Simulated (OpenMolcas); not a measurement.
# Mn²⁺ among point charges: CASSCF levels and susceptibility

Aim: the splitting of the states of Mn²⁺ in the field of 6 point charges, its lowest levels with spin-orbit coupling and its magnetic susceptibility.

Program: OpenMolcas 26.06. Level of theory: state-averaged CASSCF, spin-orbit coupling by RASSI with atomic mean-field integrals. These are calculated values, not measurements, unless marked.

1 further run of the same task is left out (set aside as unsound or not needed).

**1. Starting point**

| Quantity | Value |
| --- | --- |
| Species | Mn²⁺ (manganese, Z = 25, 23 electrons) |
| Basis | ANO-RCC-VDZP [5s4p2d1f], 34 functions |
| Scalar Hamiltonian | DKH2, point nucleus |
| Inactive shells | 1s 2s 2p 3s 3p |
| Active space | 5 electrons in 5 orbitals (3d) |
| Some configurations of this space | 3d5 |
| Orbitals | optimised for each spin and parity, averaged over all roots |

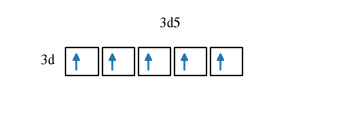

Outer shells as boxes.

The ion sits among 6 point charges of -1 e arranged as a trigonal prism (D3h), 1.66 Å from the ion, with a polar angle of 45.2° against the regular 49.1°.

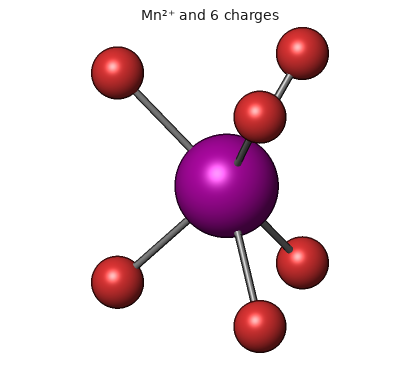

The ion and the point charges (red).

The work runs as a chain of OpenMolcas steps in one folder; each step below is one input file. Labels, J, g values, rates, χT and fits are worked out afterwards by a script from the matrices that RASSI stores.

**2. Basis and integrals**

a.inp reads:

```
&GATEWAY
Coord
1

Mn 0.0 0.0 0.0
Basis=ANO-RCC-VDZP
Group=NoSym
NoMove
AngMom=0.0 0.0 0.0
AMFI
XField
6 Angstrom 0
1.177316 0.000000 1.170268 -1.000000
-0.588658 1.019585 1.170268 -1.000000
-0.588658 -1.019585 1.170268 -1.000000
1.177316 0.000000 -1.170268 -1.000000
-0.588658 1.019585 -1.170268 -1.000000
-0.588658 -1.019585 -1.170268 -1.000000
&SEWARD
```

The run is started by

```
OMP_NUM_THREADS=1 MOLCAS_MEM=1689 MOLCAS_PROJECT=a pymolcas a.inp > a.log
```

Log:

```text
Basis set label: MN.ANO-RCC...5S4P2D1F.

      Electronic valence basis set:
      ------------------
      Associated Effective Charge  25.000000 au
      Associated Actual Charge     25.000000 au
      Nuclear Model: Point charge

      Shell  nPrim  nBasis  Cartesian Spherical Contaminant
         s      21       5        X
         p      15       4        X
         d      10       2                 X
         f       6       1                 X
                  Relativistic Douglas-Kroll-Hess integrals:
                    - DKH order of Hamiltonian: 2
                    - DKH order of Properties : 0
                  Atomic mean-field integrals
```

**3. CASSCF: sextets, 1 root**

a.inp reads:

```
&RASSCF
FileOrb=start.orb
Symmetry=1
Spin=6
nActEl=5 0 0
Inactive=9
Ras2=5
CIRoot=1 1 1
SDav=1
CIMx=300
Iter=120 100
PrWF=0.3
OrbListing=Nothing
MaxOrb=0
>>> COPY $Project.JobIph JOB001
```

The run is started by

```
OMP_NUM_THREADS=1 MOLCAS_MEM=1689 MOLCAS_PROJECT=a pymolcas a.inp > a.log
```

start.orb holds the contracted functions of the basis, ordered by shell, or the orbitals of the step before.

Log, shortened:

```text
[...]
      Number of active orbitals                  5
[...]
      Spin quantum number                      2.5
[...]
      Active orbitals                            5
[...]
      Number of CSFs                             1
      Number of root(s) required                 1
[...]
      Convergence after 14 iterations
[...]
      Natural orbitals and occupation numbers for root  1
      sym 1:   1.000000   1.000000   1.000000   1.000000   1.000000
::    RASSCF root number  1 Total energy:  -1160.45651613
```

**4. Reference wave functions, quartets, 24 roots**

a.inp reads:

```
&RASSCF
FileOrb=start.orb
Symmetry=1
Spin=4
nActEl=5 0 0
Inactive=9
Ras2=5
CIRoot=24 24 1
SDav=24
CIMx=300
Iter=120 100
PrWF=0.3
OrbListing=Nothing
MaxOrb=0
>>> COPY $Project.JobIph JOB002
```

Log, shortened:

```text
[...]
      Number of active orbitals                  5
[...]
      Spin quantum number                      1.5
[...]
      Active orbitals                            5
[...]
      Number of CSFs                            24
      Number of root(s) required                24
[...]
      Convergence after 11 iterations
[...]
      Natural orbitals and occupation numbers for root  1
      sym 1:   1.762110   0.239546   1.189590   0.998344   0.810410
      Natural orbitals and occupation numbers for root  2
      sym 1:   1.189590   0.810410   1.762109   0.239547   0.998344
      Natural orbitals and occupation numbers for root  3
      sym 1:   1.325891   0.674109   1.000000   0.674107   1.325893
::    RASSCF root number  1 Total energy:  -1160.33420368
::    RASSCF root number  2 Total energy:  -1160.33420366
::    RASSCF root number  3 Total energy:  -1160.32854620
[...]
::    RASSCF root number 21 Total energy:  -1160.20164163
::    RASSCF root number 22 Total energy:  -1160.20164161
::    RASSCF root number 23 Total energy:  -1160.20060052
::    RASSCF root number 24 Total energy:  -1160.20049094
```

**5. CASSCF: doublets, 75 roots**

a.inp reads:

```
&RASSCF
FileOrb=start.orb
Symmetry=1
Spin=2
nActEl=5 0 0
Inactive=9
Ras2=5
CIRoot=75 75 1
SDav=75
CIMx=300
Iter=120 100
PrWF=0.3
OrbListing=Nothing
MaxOrb=0
>>> COPY $Project.JobIph JOB003
```

The run is started by

```
OMP_NUM_THREADS=1 MOLCAS_MEM=1689 MOLCAS_PROJECT=a pymolcas a.inp > a.log
```

Log, shortened:

```text
[...]
      Number of active orbitals                  5
[...]
      Spin quantum number                      0.5
[...]
      Active orbitals                            5
[...]
      Number of CSFs                            75
      Number of root(s) required                75
[...]
      Convergence after 12 iterations
[...]
      Natural orbitals and occupation numbers for root  1
      sym 1:   1.836789   0.239798   0.960684   1.722297   0.240432
      Natural orbitals and occupation numbers for root  2
      sym 1:   1.722307   0.240432   1.836781   0.960683   0.239798
      Natural orbitals and occupation numbers for root  3
      sym 1:   1.352045   0.589665   1.234312   1.234313   0.589665
::    RASSCF root number  1 Total energy:  -1160.27434537
::    RASSCF root number  2 Total energy:  -1160.27434537
::    RASSCF root number  3 Total energy:  -1160.27333130
[...]
::    RASSCF root number 27 Total energy:  -1160.21983127
::    RASSCF root number 28 Total energy:  -1160.21983127
::    RASSCF root number 29 Total energy:  -1160.21834529
::    RASSCF root number 30 Total energy:  -1160.21485016
```

**6. RASSI: spin-orbit coupling between the states**

a.inp reads:

```
&RASSI
NrOfJobIphs=3 1 24 75
1
1 2 3 4 5 6 7 8 9 10 11 12 13 14 15 16 17 18 19 20 21 22 23 24
1 2 3 4 5 6 7 8 9 10 11 12 13 14 15 16 17 18 19 20 21 22 23 24 25 26 27
28 29 30 31 32 33 34 35 36 37 38 39 40 41 42 43 44 45 46 47 48 49 50 51
52 53 54 55 56 57 58 59 60 61 62 63 64 65 66 67 68 69 70 71 72 73 74 75
IphNames
JOB001
JOB002
JOB003
EJob
SpinOrbit
DIPRint=1.0
SOCoupling=1000.0
Subsets=2
Property=9
'ANGMOM' 1 'ANGMOM' 2 'ANGMOM' 3 'MLTPL  1' 1 'MLTPL  1' 2 'MLTPL  1' 3
'AMFI' 1 'AMFI' 2 'AMFI' 3
SOProperty=3
'ANGMOM' 1 'ANGMOM' 2 'ANGMOM' 3
```

Log, shortened:

```text
SPIN-FREE ENERGIES:
  (Shifted by EMIN (a.u.) =      -1160.4565161251)
 SF State       Relative EMIN(au)   Rel lowest level(eV)    D:o, cm**(-1)      L_eff
     1             0.0000000000        0.0000000000              0.0000         0.0
     2             0.1223124454        3.3282911932          26844.4789         3.0
     3             0.1223124615        3.3282916330          26844.4824         3.0
     4             0.1279699234        3.4822390146          28086.1518         3.8
     5             0.1282550655        3.4899981258          28148.7332         3.8
     6             0.1347886205        3.6677852150          29582.6828         3.7
     7             0.1371965143        3.7333073412          30111.1544         3.8
     8             0.1371965143        3.7333073412          30111.1544         3.8
     9             0.1396057842        3.7988669168          30639.9280         4.0
    10             0.1396057855        3.7988669522          30639.9283         4.0
[...]
Eigenvalues of complex Hamiltonian:
   -----------------------------------
  (Shifted by EMIN (a.u.) =      -1160.4565161251)
 SO State       Relative EMIN(au)   Rel lowest level(eV)    D:o, cm**(-1)     J-value
     1            -0.0000682107        0.0000000000              0.0000         1.2
     2            -0.0000682107        0.0000000000              0.0000         1.2
     3            -0.0000663882        0.0000495941              0.4000         2.1
     4            -0.0000663882        0.0000495941              0.4000         2.1
     5            -0.0000654809        0.0000742834              0.5991         2.5
     6            -0.0000654809        0.0000742834              0.5991         2.5
     7             0.1217976656        3.3161394322          26746.4683         3.0
     8             0.1217976656        3.3161394322          26746.4683         3.0
     9             0.1220919718        3.3241479120          26811.0610         3.3
    10             0.1220919718        3.3241479120          26811.0610         3.3
    11             0.1223513345        3.3312055292          26867.9846         3.3
[...]
```

These steps took 29 s in all on 1 thread of Arm Neoverse V1, shared host.

States without spin-orbit coupling:

```csv
state,degeneracy,E (cm-1),free-ion L (%)
6A1,1,0,S (100)
4E,2,26844,G (61)
4A2,1,28086,G (88)
4A1,1,28149,G (88)
4A1,1,29583,G (96)
4E,2,30111,G (91)
4E,2,30640,G (100)
4E,2,34376,D (66)
4A2,1,35617,P (99)
4A1,1,37621,D (96)
4E,2,37640,D (89)
2E,2,39982,I (59)
2A1,1,40204,I (77)
2A2,1,40328,I (77)
4E,2,41346,P (58)
2E,2,41684,I (78)
2E,2,42522,I (99)
2E,2,42580,I (84)
2A1,1,42724,I (93)
2A1,1,44184,I (100)
2A2,1,44184,I (100)
2E,2,45915,D (63)
2A1,1,46406,F (56)
2A2,1,46475,F (57)
```

With spin-orbit coupling:

| E (cm-1) | Degeneracy | Label | 2S+1 | g |
| --- | --- | --- | --- | --- |
| 0.0 | 2 | E1/2 | 6 | 0.00 0.00 10.01 |
| 0.4 | 2 | E3/2 | 6 | 0.00 0.00 6.01 |
| 0.6 | 2 | E1/2 | 6 | 2.00 6.01 6.01 |
| 26746 | 2 | E1/2 | 4 | 0.00 0.00 7.99 |
| 26811 | 2 | E3/2 | 4 | 0.00 0.00 3.98 |
| 26868 | 2 | E1/2 | 4 | 0.01 0.36 0.36 |
| 26922 | 2 | E1/2 | 4 | 0.36 0.36 4.01 |
| 28026 | 2 | E3/2 | 4 | 0.00 0.00 11.58 |
| 28068 | 2 | E1/2 | 4 | 2.87 2.87 5.91 |
| 28151 | 2 | E1/2 | 4 | 1.91 2.88 2.88 |
| 28204 | 2 | E3/2 | 4 | 0.00 0.00 0.43 |
| 29577 | 2 | E1/2 | 4 | 2.00 4.01 4.01 |
| 29585 | 2 | E3/2 | 4 | 0.00 0.00 6.01 |
| 30030 | 2 | E1/2 | 4 | 0.08 0.08 9.81 |
| 30085 | 2 | E1/2 | 4 | 0.01 0.01 5.78 |
| 30137 | 2 | E3/2 | 4 | 0.00 0.00 1.75 |
| 30187 | 2 | E1/2 | 4 | 0.00 0.00 2.31 |
| 30633 | 2 | E1/2 | 4 | 0.29 0.29 1.74 |
| 30643 | 2 | E1/2 | 4 | 0.00 0.00 13.64 |
| 30646 | 2 | E1/2 | 4 | 0.24 0.24 5.72 |
| 30649 | 2 | E3/2 | 4 | 0.00 0.00 9.69 |
| 34151 | 2 | E1/2 | 4 | 0.00 0.00 7.98 |
| 34262 | 2 | E3/2 | 4 | 0.00 0.00 4.03 |
| 34395 | 2 | E1/2 | 4 | 0.28 1.51 1.51 |

The table of states holds 24 of 66 computed; the rest, higher up, is left out. Labels of spin-orbit levels are those of the rotation subgroup (D3 for D3h). Principal g values are given for doublets only; a zero marks a field direction without first-order Zeeman splitting.

Powder χT (cm³ K/mol): 4.38 at 2 K, 4.38 at 5 K, 4.39 at 10 K, 4.39 at 20 K, 4.39 at 50 K, 4.39 at 100 K, 4.39 at 150 K, 4.39 at 200 K, 4.39 at 250 K, 4.39 at 300 K.

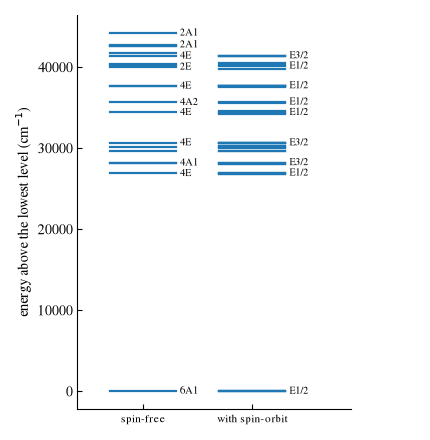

The states in the field without (left) and with (right) spin-orbit coupling.

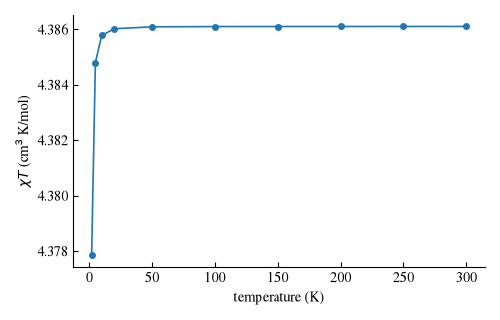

χT against temperature.

**7. What came out**

```
                 quantity                               value
                   method                              CASSCF
   spin-free ground state     6A1, 1-fold in its orbital part
             lowest level  2-fold E1/2, g = 0.00, 0.00, 10.01
               next level                            0.4 cm⁻¹
              χT at 300 K                      4.39 cm³ K/mol
effective moment at 300 K                             5.92 μB
```

**Reading.** The spin-free ground state (6A1) comes to 100 % from free-ion S terms and keeps the highest spin of the shell. χT at 300 K is 4.39, against 4.39 cm³ K/mol for the spin alone, as a half-filled shell (L = 0) has no orbital moment. An active space of the d shell alone favours high spin; real ions in strong fields can be low spin. The field of point charges can differ much from that of real complexes. With metal d orbitals alone active, the gaps between spin states are rough; where two lie within a few thousand cm-1, their order is open. This is an electrostatic model: the charges have no orbitals.
